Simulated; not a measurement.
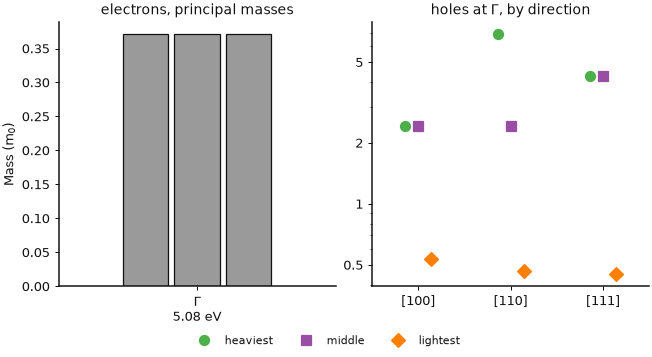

Effective masses at the band extrema of rocksalt NaCl, space group Fm-3m, 2 atoms in the primitive cell, in a cell relaxed beforehand (cubic a = 5.464 Å), in units of the free-electron mass, from finite differences of the levels. Left, the three principal masses of each conduction valley, with its energy above the valence top; right, the masses of the bands that meet at the valence top.

Computed with an electronic-structure code: LDA, all-electron LAPW, no spin polarisation, no spin-orbit coupling, 8×8×8 k mesh, fixed occupations.

### What are the masses of the lowest valley?

It lies at Γ, 5.08 eV above the valence top, and is isotropic with m* = 0.371.

### How do the hole masses depend on direction?

Along [100] 2.41, 2.41 and 0.536; along [110] 6.9, 2.41 and 0.469; along [111] 4.26, 4.26 and 0.45.

LDA, GGA and most meta-GGA functionals understate gaps. Without spin-orbit coupling the bands that meet at the top aren't the heavy and light holes of experiment. An understated gap makes light masses too light.

Run time: a run of the calculation behind this (2 atoms in its input) needed 4 s of wall time on one thread of Arm Neoverse V1, with a peak memory of 0.23 GiB. The host was shared with other jobs. The program was a development build.
